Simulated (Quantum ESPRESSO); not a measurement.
# Band extrema and thermoelectric coefficients of BaTe, part 4 of 5

Aim: where do the bands of BaTe have their extrema, how heavy are electrons and holes, and what Seebeck coefficient follows?

Quantum ESPRESSO 7.5; DFT LDA, scalar-relativistic, plane waves, GBRV ultrasoft pseudopotentials.

So far, gap on the ground-state mesh (eV): step 2 (a first look on a coarse mesh) 0.709; step 3 (relaxing the structure) 0.490. The relaxed cell has a = 4.124 Å (conventional setting).

**5. Band mesh and path**

Transport needs the bands over the whole zone. They are solved at fixed density on 16×16×16 points, with empty bands.

nscf.in reads:

```
 &control
  verbosity = 'high'
    calculation='nscf',
    prefix='x',
    outdir='./tmp',
    pseudo_dir='./pseudo',
 /
 &system
  nbnd = 16
    ibrav=0,
    nat=2,
    ntyp=2,
    ecutwfc=40.0,
    ecutrho=240.0,
    occupations='fixed',
 /
 &electrons
  diago_full_acc = .true.
  diago_thr_init = 1.0d-9
    conv_thr=1.0d-12,
    mixing_beta=0.7,
    electron_maxstep=100,
 /
ATOMIC_SPECIES
 Ba    137.3270  Ba.upf
 Te    127.6000  Te.upf
CELL_PARAMETERS angstrom
     4.123972874    0.000000000    0.000000000
     0.000000000    4.123972874    0.000000000
     0.000000000    0.000000000    4.123972874
ATOMIC_POSITIONS crystal
 Ba     0.000000000   0.000000000   0.000000000
 Te     0.500000000   0.500000000   0.500000000
K_POINTS automatic
 16 16 16 0 0 0
```

Started as:

```bash
> OMP_NUM_THREADS=1 mpirun -n 4 pw.x -nk 4 -in nscf.in > nscf.out
```

Output:

```text
[banner, memory and clock lines left out]
Program PWSCF v.7.5

     Atomic positions and unit cell read from directory:
     ./tmp/x.save/

     Message from routine setup:
     using ibrav=0 with symmetry is DISCOURAGED, use correct ibrav instead

     G-vector sticks info

     bravais-lattice index     =            0
     lattice parameter (alat)  =       7.7932  a.u.
     unit-cell volume          =     473.3082 (a.u.)^3
     number of atoms/cell      =            2
     number of atomic types    =            2
     number of electrons       =        16.00
     number of Kohn-Sham states=           16
     kinetic-energy cutoff     =      40.0000  Ry
     charge density cutoff     =     240.0000  Ry
     Exchange-correlation= SLA  PZ   NOGX NOGC
                           (   1   1   0   0   0   0   0)

     celldm(1)=   7.793179  celldm(2)=   0.000000  celldm(3)=   0.000000
     celldm(4)=   0.000000  celldm(5)=   0.000000  celldm(6)=   0.000000

     crystal axes: (cart. coord. in units of alat)
               a(1) = (   1.000000   0.000000   0.000000 )
               a(2) = (   0.000000   1.000000   0.000000 )
               a(3) = (   0.000000   0.000000   1.000000 )

     reciprocal axes: (cart. coord. in units 2 pi/alat)
               b(1) = (  1.000000  0.000000  0.000000 )
               b(2) = (  0.000000  1.000000  0.000000 )
               b(3) = (  0.000000  0.000000  1.000000 )

     PseudoPot. # 1 for Ba read from file:
     ./pseudo/Ba.upf
     Pseudo is Ultrasoft + core correction, Zval = 10.0
     Using radial grid of  907 points,  7 beta functions with:
                l(1) =   0
                l(2) =   0
                l(3) =   1
                l(4) =   1
                l(5) =   2
                l(6) =   2
                l(7) =   3
     Q(r) pseudized with  6 coefficients,  rinner =    1.700   1.700   1.700
                                                       1.700   1.700   1.700
                                                       1.700

     PseudoPot. # 2 for Te read from file:
     ./pseudo/Te.upf
     Pseudo is Ultrasoft + core correction, Zval =  6.0
     Using radial grid of  891 points,  5 beta functions with:
                l(1) =   0
                l(2) =   0
                l(3) =   1
                l(4) =   1
                l(5) =   2
     Q(r) pseudized with  6 coefficients,  rinner =    1.800   1.800   1.800
                                                       1.800   1.800

     atomic species   valence    mass     pseudopotential
     Ba               10.00   137.32700     Ba( 1.00)
     Te                6.00   127.60000     Te( 1.00)

     48 Sym. Ops., with inversion, found

   Cartesian axes

     site n.     atom                  positions (alat units)
         1        Ba     tau(   1) = (   0.0000000   0.0000000   0.0000000  )
         2        Te     tau(   2) = (   0.5000000   0.5000000   0.5000000  )

   Crystallographic axes

     site n.     atom                  positions (cryst. coord.)
         1        Ba     tau(   1) = (  0.0000000  0.0000000  0.0000000  )
         2        Te     tau(   2) = (  0.5000000  0.5000000  0.5000000  )

     number of k points=   165
                       cart. coord. in units 2pi/alat
        k(    1) = (   0.0000000   0.0000000   0.0000000), wk =   0.0004883
        k(    2) = (   0.0000000   0.0000000   0.0625000), wk =   0.0029297
        k(    3) = (   0.0000000   0.0000000   0.1250000), wk =   0.0029297
        k(    4) = (   0.0000000   0.0000000   0.1875000), wk =   0.0029297
        k(    5) = (   0.0000000   0.0000000   0.2500000), wk =   0.0029297
        k(    6) = (   0.0000000   0.0000000   0.3125000), wk =   0.0029297
        [...]

                       cryst. coord.
        k(    1) = (   0.0000000   0.0000000   0.0000000), wk =   0.0004883
        k(    2) = (   0.0000000   0.0000000   0.0625000), wk =   0.0029297
        k(    3) = (   0.0000000   0.0000000   0.1250000), wk =   0.0029297
        k(    4) = (   0.0000000   0.0000000   0.1875000), wk =   0.0029297
        k(    5) = (   0.0000000   0.0000000   0.2500000), wk =   0.0029297
        k(    6) = (   0.0000000   0.0000000   0.3125000), wk =   0.0029297
        [...]

     Dense  grid:    29711 G-vectors     FFT dimensions: (  40,  40,  40)

     Smooth grid:    16279 G-vectors     FFT dimensions: (  32,  32,  32)

     Dynamical RAM for                 wfc:       0.49 MB

     Dynamical RAM for     wfc (w. buffer):       0.49 MB

     Dynamical RAM for           str. fact:       0.91 MB

     Dynamical RAM for           local pot:       0.00 MB

     Dynamical RAM for          nlocal pot:       1.17 MB

     Dynamical RAM for                qrad:       4.64 MB

     Dynamical RAM for          rho,v,vnew:       2.82 MB

     Dynamical RAM for           G-vectors:       1.82 MB

     Dynamical RAM for          h,s,v(r/c):       0.05 MB

     Dynamical RAM for          <psi|beta>:       0.01 MB

     Dynamical RAM for                 psi:       0.99 MB

     Dynamical RAM for                hpsi:       0.99 MB

     Dynamical RAM for                spsi:       0.99 MB

     Dynamical RAM for      wfcinit/wfcrot:       0.99 MB

     Dynamical RAM for           addusdens:      40.34 MB

     The potential is recalculated from file :
     ./tmp/x.save/charge-density

     negative rho (up, down):  8.896E-02 0.000E+00
     Starting wfcs are   17 randomized atomic wfcs

     Band Structure Calculation
     Davidson diagonalization with overlap

     Computing kpt #:     1  of    42 on this pool

     Computing kpt #:     2  of    42 on this pool

     Computing kpt #:     3  of    42 on this pool

     Computing kpt #:     4  of    42 on this pool

     Computing kpt #:     5  of    42 on this pool

     Computing kpt #:     6  of    42 on this pool

     Computing kpt #:     7  of    42 on this pool

     Computing kpt #:     8  of    42 on this pool

     Computing kpt #:     9  of    42 on this pool

     Computing kpt #:    10  of    42 on this pool

     Computing kpt #:    11  of    42 on this pool

     Computing kpt #:    12  of    42 on this pool

     Computing kpt #:    13  of    42 on this pool
     c_bands:  1 eigenvalues not converged

     Computing kpt #:    14  of    42 on this pool

     Computing kpt #:    15  of    42 on this pool

     Computing kpt #:    16  of    42 on this pool

[...]
Computing kpt #:    35  of    42 on this pool

     Computing kpt #:    36  of    42 on this pool

     Computing kpt #:    37  of    42 on this pool

     Computing kpt #:    38  of    42 on this pool

     Computing kpt #:    39  of    42 on this pool

     Computing kpt #:    40  of    42 on this pool

     Computing kpt #:    41  of    42 on this pool

     Computing kpt #:    42  of    42 on this pool

     ethr =  1.00E-09,  avg # of iterations = 57.6

     End of band structure calculation

          k = 0.0000 0.0000 0.0000 (  2007 PWs)   bands (ev):

   -19.7948  -4.7581  -4.7581  -4.7581  -2.6440   7.7464   7.7464   7.7464
     8.5735   8.5735  10.8467  12.9054  12.9054  12.9054  15.1098  15.1098

          k = 0.0000 0.0000 0.0625 (  2015 PWs)   bands (ev):

   -19.7932  -4.8014  -4.7553  -4.7553  -2.5972   7.4261   7.7219   7.7219
     8.5986   8.8084  11.0415  12.9080  12.9080  12.9217  14.9477  15.1631

          k = 0.0000 0.0000 0.1250 (  2015 PWs)   bands (ev):

   -19.7887  -4.9167  -4.7473  -4.7473  -2.4705   6.8351   7.6524   7.6524
     8.6728   9.2304  11.5285  12.9274  12.9274  12.9693  14.5505  15.3007

          k = 0.0000 0.0000 0.1875 (  2008 PWs)   bands (ev):

   -19.7820  -5.0721  -4.7351  -4.7351  -2.2933   6.2063   7.5495   7.5495
     8.7925   9.7503  12.1356  12.9878  12.9878  13.0447  14.0495  15.4622

     [... levels at further points cut ...]
          k =-0.5000-0.5000-0.5000 (  2008 PWs)   bands (ev):

   -19.6776  -5.1348  -5.1348  -5.1348  -1.5237   4.8219   4.8219   4.8219
    13.0269  13.0269  13.0269  15.0508  15.0508  15.0508  15.0518  15.0518

     highest occupied, lowest unoccupied level (ev):     8.0830    8.5735

     XML data file, pseudopotentials, collected wavefunctions
```

Wall time 13 s (4 MPI ranks of Intel Xeon Platinum 8488C (Sapphire Rapids), shared host); peak memory 0.09 GiB; 50 s of CPU time.

Numbers from this step:

```
gap on the band mesh : 0.4905 eV
```

**6. Bands along a path**

The levels are followed along a path through the zone.

A path through the symmetry points, for the eye.

bands.in, as its differences from nscf.in of step 5:

```diff
@@ -2,3 +2,3 @@
   verbosity = 'high'
-    calculation='nscf',
+    calculation='bands',
     prefix='x',
@@ -33,3 +33,12 @@
  Te     0.500000000   0.500000000   0.500000000
-K_POINTS automatic
- 16 16 16 0 0 0
+K_POINTS crystal
+ 50
+   0.000000000  0.000000000  0.000000000 1
+   0.000000000  0.062500000  0.000000000 1
+   0.000000000  0.125000000  0.000000000 1
+   0.000000000  0.187500000  0.000000000 1
+   0.000000000  0.250000000  0.000000000 1
+   0.000000000  0.312500000  0.000000000 1
+   0.000000000  0.375000000  0.000000000 1
+   0.000000000  0.437500000  0.000000000 1
+      [... 42 more points cut here ...]
```

Started as:

```bash
> OMP_NUM_THREADS=1 mpirun -n 4 pw.x -nk 4 -in bands.in > bands.out
```

Output:

```text
[banner, memory and clock lines left out]
Program PWSCF v.7.5

     Atomic positions and unit cell read from directory:
     ./tmp/x.save/

     Message from routine setup:
     using ibrav=0 with symmetry is DISCOURAGED, use correct ibrav instead

     G-vector sticks info

     bravais-lattice index     =            0
     lattice parameter (alat)  =       7.7932  a.u.
     unit-cell volume          =     473.3082 (a.u.)^3
     number of atoms/cell      =            2
     number of atomic types    =            2
     number of electrons       =        16.00
     number of Kohn-Sham states=           16
     kinetic-energy cutoff     =      40.0000  Ry
     charge density cutoff     =     240.0000  Ry
     Exchange-correlation= SLA  PZ   NOGX NOGC
                           (   1   1   0   0   0   0   0)

     celldm(1)=   7.793179  celldm(2)=   0.000000  celldm(3)=   0.000000
     celldm(4)=   0.000000  celldm(5)=   0.000000  celldm(6)=   0.000000

     crystal axes: (cart. coord. in units of alat)
               a(1) = (   1.000000   0.000000   0.000000 )
               a(2) = (   0.000000   1.000000   0.000000 )
               a(3) = (   0.000000   0.000000   1.000000 )

     reciprocal axes: (cart. coord. in units 2 pi/alat)
               b(1) = (  1.000000  0.000000  0.000000 )
               b(2) = (  0.000000  1.000000  0.000000 )
               b(3) = (  0.000000  0.000000  1.000000 )

     PseudoPot. # 1 for Ba read from file:
     ./pseudo/Ba.upf
     Pseudo is Ultrasoft + core correction, Zval = 10.0
     Using radial grid of  907 points,  7 beta functions with:
                l(1) =   0
                l(2) =   0
                l(3) =   1
                l(4) =   1
                l(5) =   2
                l(6) =   2
                l(7) =   3
     Q(r) pseudized with  6 coefficients,  rinner =    1.700   1.700   1.700
                                                       1.700   1.700   1.700
                                                       1.700

     PseudoPot. # 2 for Te read from file:
     ./pseudo/Te.upf
     Pseudo is Ultrasoft + core correction, Zval =  6.0
     Using radial grid of  891 points,  5 beta functions with:
                l(1) =   0
                l(2) =   0
                l(3) =   1
                l(4) =   1
                l(5) =   2
     Q(r) pseudized with  6 coefficients,  rinner =    1.800   1.800   1.800
                                                       1.800   1.800

     atomic species   valence    mass     pseudopotential
     Ba               10.00   137.32700     Ba( 1.00)
     Te                6.00   127.60000     Te( 1.00)

     48 Sym. Ops., with inversion, found

   Cartesian axes

     site n.     atom                  positions (alat units)
         1        Ba     tau(   1) = (   0.0000000   0.0000000   0.0000000  )
         2        Te     tau(   2) = (   0.5000000   0.5000000   0.5000000  )

   Crystallographic axes

     site n.     atom                  positions (cryst. coord.)
         1        Ba     tau(   1) = (  0.0000000  0.0000000  0.0000000  )
         2        Te     tau(   2) = (  0.5000000  0.5000000  0.5000000  )

     number of k points=    50
                       cart. coord. in units 2pi/alat
        k(    1) = (   0.0000000   0.0000000   0.0000000), wk =   0.0400000
        k(    2) = (   0.0000000   0.0625000   0.0000000), wk =   0.0400000
        k(    3) = (   0.0000000   0.1250000   0.0000000), wk =   0.0400000
        k(    4) = (   0.0000000   0.1875000   0.0000000), wk =   0.0400000
        k(    5) = (   0.0000000   0.2500000   0.0000000), wk =   0.0400000
        k(    6) = (   0.0000000   0.3125000   0.0000000), wk =   0.0400000
        [...]

                       cryst. coord.
        k(    1) = (   0.0000000   0.0000000   0.0000000), wk =   0.0400000
        k(    2) = (   0.0000000   0.0625000   0.0000000), wk =   0.0400000
        k(    3) = (   0.0000000   0.1250000   0.0000000), wk =   0.0400000
        k(    4) = (   0.0000000   0.1875000   0.0000000), wk =   0.0400000
        k(    5) = (   0.0000000   0.2500000   0.0000000), wk =   0.0400000
        k(    6) = (   0.0000000   0.3125000   0.0000000), wk =   0.0400000
        [...]

     Dense  grid:    29711 G-vectors     FFT dimensions: (  40,  40,  40)

     Smooth grid:    16279 G-vectors     FFT dimensions: (  32,  32,  32)

     Dynamical RAM for                 wfc:       0.49 MB

     Dynamical RAM for     wfc (w. buffer):       0.49 MB

     Dynamical RAM for           str. fact:       0.91 MB

     Dynamical RAM for           local pot:       0.00 MB

     Dynamical RAM for          nlocal pot:       1.17 MB

     Dynamical RAM for                qrad:       4.64 MB

     Dynamical RAM for          rho,v,vnew:       2.82 MB

     Dynamical RAM for           G-vectors:       1.82 MB

     Dynamical RAM for          h,s,v(r/c):       0.05 MB

     Dynamical RAM for          <psi|beta>:       0.01 MB

     Dynamical RAM for                 psi:       0.99 MB

     Dynamical RAM for                hpsi:       0.99 MB

     Dynamical RAM for                spsi:       0.99 MB

     Dynamical RAM for      wfcinit/wfcrot:       0.99 MB

     Dynamical RAM for           addusdens:      40.34 MB

     The potential is recalculated from file :
     ./tmp/x.save/charge-density

     negative rho (up, down):  8.896E-02 0.000E+00
     Starting wfcs are   17 randomized atomic wfcs

     Band Structure Calculation
     Davidson diagonalization with overlap

     Computing kpt #:     1  of    13 on this pool

     Computing kpt #:     2  of    13 on this pool

     Computing kpt #:     3  of    13 on this pool

     Computing kpt #:     4  of    13 on this pool

     Computing kpt #:     5  of    13 on this pool

     Computing kpt #:     6  of    13 on this pool

     Computing kpt #:     7  of    13 on this pool

     Computing kpt #:     8  of    13 on this pool

     Computing kpt #:     9  of    13 on this pool

     Computing kpt #:    10  of    13 on this pool

     Computing kpt #:    11  of    13 on this pool

     Computing kpt #:    12  of    13 on this pool

     Computing kpt #:    13  of    13 on this pool

     ethr =  1.00E-09,  avg # of iterations = 49.4

     End of band structure calculation

          k = 0.0000 0.0000 0.0000 (  2007 PWs)   bands (ev):

   -19.7948  -4.7581  -4.7581  -4.7581  -2.6440   7.7464   7.7464   7.7464
     8.5735   8.5735  10.8467  12.9054  12.9054  12.9054  15.1098  15.1098

          k = 0.0000 0.0625 0.0000 (  2015 PWs)   bands (ev):

   -19.7932  -4.8014  -4.7553  -4.7553  -2.5972   7.4261   7.7219   7.7219
     8.5986   8.8084  11.0415  12.9080  12.9080  12.9217  14.9477  15.1631

          k = 0.0000 0.1250 0.0000 (  2015 PWs)   bands (ev):

   -19.7887  -4.9167  -4.7473  -4.7473  -2.4705   6.8351   7.6524   7.6524
     8.6728   9.2304  11.5285  12.9274  12.9274  12.9693  14.5505  15.3007

          k = 0.0000 0.1875 0.0000 (  2008 PWs)   bands (ev):

   -19.7820  -5.0721  -4.7351  -4.7351  -2.2933   6.2063   7.5495   7.5495
     8.7925   9.7503  12.1356  12.9878  12.9878  13.0447  14.0495  15.4622

     [... levels at further points cut ...]
          k = 0.5000 0.5000 0.0000 (  2048 PWs)   bands (ev):

   -19.7142  -5.2600  -5.2600  -4.6269  -2.0013   5.9613   5.9613   8.0830
     8.8904  10.7072  11.0011  11.0011  14.6250  14.6250  14.8555  15.5074

     XML data file, pseudopotentials, collected wavefunctions
```

The job ended after 5 s (4 MPI ranks; peak memory 0.09 GiB).

Electronic bands along the path, in eV, zero at the Fermi or highest occupied level of the dense run; v1 is the highest filled band, c1 the lowest empty one:

```csv
point,v3,v2,v1,c1,c2,c3,c4
Γ,-0.34,-0.34,-0.34,0.49,0.49,2.76,4.82
X,-3.72,-0.96,-0.96,1.44,4.14,5.24,5.33
M,-2.12,-2.12,0.00,0.81,2.62,2.92,2.92
Γ,-0.34,-0.34,-0.34,0.49,0.49,2.76,4.82
R,-3.26,-3.26,-3.26,4.94,4.94,4.94,6.97
X,-3.72,-0.96,-0.96,1.44,4.14,5.24,5.33
jump to R,-3.26,-3.26,-3.26,4.94,4.94,4.94,6.97
M,-2.12,-2.12,0.00,0.81,2.62,2.92,2.92
```

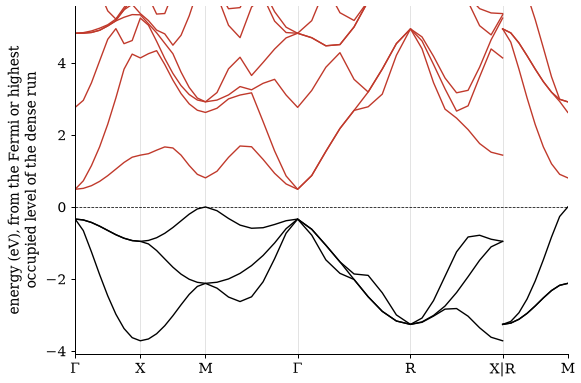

Electronic bands along the path; lines of filled and empty bands in two colours.

On this path the gap is indirect, 0.49 eV, with the valence top at M and the conduction bottom at Γ. The least direct gap is 0.81 eV.

[end of part 4 of 5]

[Launcher and loader lines and one remark on files are left out of these logs.]

[Logs are printed without paths, hosts, clocks, repeated set-up lines and the standing remarks that a program may print on its own settings, such as how far it seeks lower states.]

[Hosts, paths, dates, database ids (printed as entryN), source tags and the programs' standing remarks are cut or masked in the printed files.]
